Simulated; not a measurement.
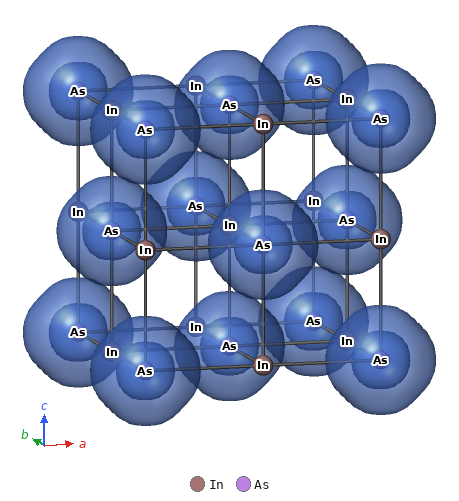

*InAs. Isosurface of the ELF at 0.6 (blue), seen slightly off an axis. Core shells and regions of very low density are left out. Sticks mark near contacts.*

Space group Fm-3m; a structure from a database of computed crystals, not necessarily the ambient phase.

These are results of an electronic-structure code, DFT PBEsol, plane waves, PAW, not measurements.

The calculation's input:

```
crystal:
  lattice:
    - [0.0, 2.877304, 2.877304]
    - [2.877304, 0.0, 2.877304]
    - [2.877304, 2.877304, 0.0]
  atoms:
    - { symbol: In, position: [0.5, 0.5, 0.5] }
    - { symbol: As, position: [0.0, 0.0, 0.0] }
basis:
  ecutwfc: 510.0
kpoints:
  mp_grid:
    kspacing: 0.4
  band_path:
    path:
      - [0.375, 0.375, 0.75]
      - [0.0, 0.0, 0.0]
      - [0.5, 0.5, 0.5]
      - [0.5, 0.25, 0.75]
      - [0.5, 0.0, 0.5]
    npoints: 4
hamiltonian:
  xc: pbesol
  pseudopotentials:
    kind: paw
scf:
  n_extra_bands: 10
  occupations:
    method: fermi_dirac
    width: 0.05
output:
  write_density: true
  write_potential: true
  volumetric_format: npy
  elf: true
```

Command:

```sh
python run_bands.py --filling fermi_dirac --width-ev 0.05 --kspacing 0.4 --n-empty 10
```

Below, planes, directions and counts refer to the conventional cell (a = 5.75 Å, b = 5.75 Å, c = 5.75 Å, α = 90.00°, β = 90.00°, γ = 90.00°).

Q: Where are the electrons localised?

A: The ELF exceeds this value in four regions wrapped around As (the valence shell of each), counted in one cell of 8 atoms. Any copies at cell faces, edges or corners count once. Along the contacts the grid gives the following. In–As (2.88 Å): the ELF is about 0.45 at the midpoint and 0.20 at its lowest between the atoms.

Q: Metal or insulator at this level of theory?

A: It is metallic or semimetallic at this level of theory: no gap opens.

Run time: the run behind this (2 atoms in its input) took 1.6 s on one thread of Arm Neoverse V1. The host was shared, and the program was a development build.
